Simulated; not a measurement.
# Run report: Sn$_{2}$H$_{6}$, single-point calculation

Sn$_{2}$H$_{6}$, computed with RKS PBE0-D4/def2-SVP.

The geometry comes from this level: PBE0-D4/def2-TZVP.

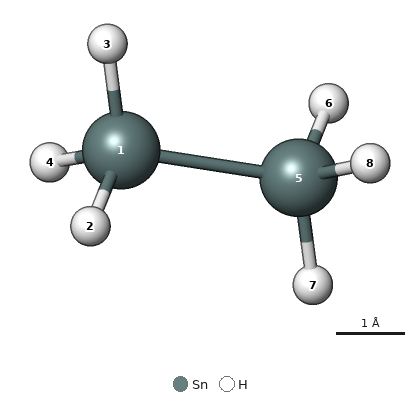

The input geometry (ball-and-stick view, seen at a tilt; atoms are numbered from 1 in the order of the input). Sticks mark near contacts.

**The input**
```yaml
crystal:
  periodic: [false, false, false]
  atoms:
    - {symbol: Sn, position_ang: [-0.862169, 0.805472, -0.719507]}
    - {symbol: H, position_ang: [-2.362339, 0.950455, 0.082273]}
    - {symbol: H, position_ang: [-0.206209, 2.369741, -0.912294]}
    - {symbol: H, position_ang: [-1.146439, 0.150639, -2.270236]}
    - {symbol: Sn, position_ang: [0.862152, -0.805515, 0.719488]}
    - {symbol: H, position_ang: [2.350027, -0.978865, -0.099389]}
    - {symbol: H, position_ang: [0.191014, -2.359287, 0.942529]}
    - {symbol: H, position_ang: [1.173973, -0.132640, 2.257145]}
basis:
  gaussian: {orbitals: def2-SVP, initial_orbitals: start.molden}
hamiltonian: {xc: pbe0, dispersion: d4}
output: {orbitals: {seedname: orbitals}}
```

Hardware: 2 threads of Arm Neoverse N1, 23 GiB of memory available, shared host.

Run as:
```bash
dft run in.yaml --threads 2 --pin off --events-out ev --progress --plain --max-ram 4352MiB
```

**Output**
```
Functional definition: PBE0
  name "PBE0"
  cite "Adamo & Barone, J. Chem. Phys. 110, 6158 (1999) doi:10.1063/1.478522"
  cite "Perdew, Burke & Ernzerhof, Phys. Rev. Lett. 77, 3865 (1996) doi:10.1103/PhysRevLett.77.3865"
  parent pbe
  parameter a = 0.25
  parameter kappa = 0.804
  parameter beta = 0.06672455060314922
  exchange = (1 - a)*pbe_x(kappa = kappa, mu = beta*pi^2/3) + a*exact_x
  correlation = pbe_c(beta = beta)
990 factors; integrals over basis functions are off by at most 4.2e-4 eV
mean field evaluation 1: about -11759.4350 eV, gradient 3.3e1 eV
mean field evaluation 2: about -11759.6223 eV, gradient 1.9e-1 eV
mean field evaluation 4: about -11759.6592 eV, gradient 4.2e-4 eV
mean field evaluation 8: about -11759.3063 eV, gradient 1.0e1 eV
mean field evaluation 16: about -11759.6592 eV, gradient 1.1e-3 eV
mean field -11759.65915727 eV, -432.1595030465 hartree, gradient 9.8e-6 eV, S^2 0.000000; 1 other end points of the search recorded, 0 dependent functions left out
reference -11759.65919333 eV, -432.1595043718 hartree; 25, 25 occupied and 57, 57 virtual orbitals, 990 factors
Total energy: -11759.78561574 eV, -432.1641503094 hartree
```

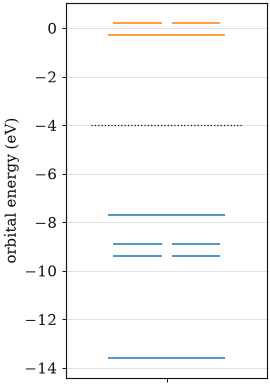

Orbital energies near the frontier; the dotted line parts filled from empty levels, and levels within 0.02 eV of each other stand side by side. Highest filled −7.70 eV, lowest empty −0.30 eV, 7.40 eV apart.

**Results in brief**

| quantity | value |
| --- | --- |
| outcome | converged |
| total energy | −11759.7856 eV |
| mean-field energy | −11759.6592 eV |
| dispersion energy | −0.1264 eV |
| SCF solution under orbital rotations | stable |
| HOMO | −7.70 eV |
| LUMO | −0.30 eV |
| wall time | 3 s (CPU time 5.7 s) |
| peak memory | 0.16 GiB |
